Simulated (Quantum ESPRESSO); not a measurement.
# Phonon dispersion of KCl

Sylvite (KCl) in the cubic space group Fm3̄m, with a = 6.075 Å. The plot shows phonons computed with LDA in Quantum ESPRESSO from force constants that density-functional perturbation theory gave on 4 × 4 × 4 wavevectors (a plane-wave cutoff of 1075 eV and 8 × 8 × 8 k-points), at the computed lattice constants. The density of states beside it is slightly smoothed.

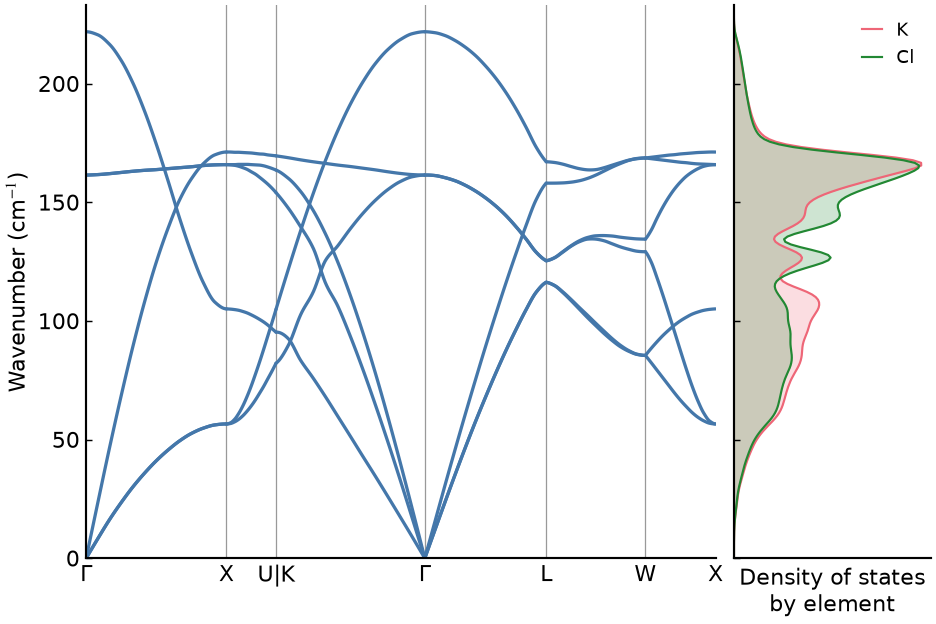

The primitive cell holds two atoms, which makes six branches: three acoustic ones and three optical ones. The highest frequency on these lines is 222 cm⁻¹, at Γ. The density of states peaks near 166 cm⁻¹; half of all modes lie below 135 cm⁻¹. Along Γ–X, for example, the two lowest branches coincide: they are the transverse acoustic pair, which reaches 56.6 cm⁻¹ at X. The slopes of the acoustic branches next to Γ give speeds of sound towards X of 1.8 km/s for the two transverse waves and 5.1 km/s for the longitudinal one.

| point | frequencies (cm⁻¹) |
| --- | --- |
| Γ | 0.0 (3×), 162 (2×), 222 |
| X | 56.6 (2×), 105, 166 (2×), 171 |
| U, K | 82.2, 95.3, 105, 154, 164, 170 |
| L | 116 (2×), 125 (2×), 158, 167 |
| W | 85.5 (2×), 129, 134, 169 (2×) |

Wall times in the study that this comes from, which may hold more runs than are used here (LDA, KCl, 2 atoms, k-mesh 8×8×8, cutoff 79 Ry), on shared hosts:

| program | run | q-mesh | hardware | wall time |
| --- | --- | --- | --- | --- |
| Quantum ESPRESSO's pw.x | SCF | – | 4 MPI ranks of Arm Neoverse V1 | 8.8 s |
| Quantum ESPRESSO's ph.x | phonons by linear response | 4×4×4 | 4 MPI ranks of Arm Neoverse V1 | 52 min |
| Quantum ESPRESSO's matdyn.x | phonon dispersion | 4×4×4 | 1 thread of Arm Neoverse V1 | 0.54 s |

Each time is that of one step. Some steps read the files of earlier runs, which need not all be listed here.

[This study's Quantum ESPRESSO runs used version 7.5.]
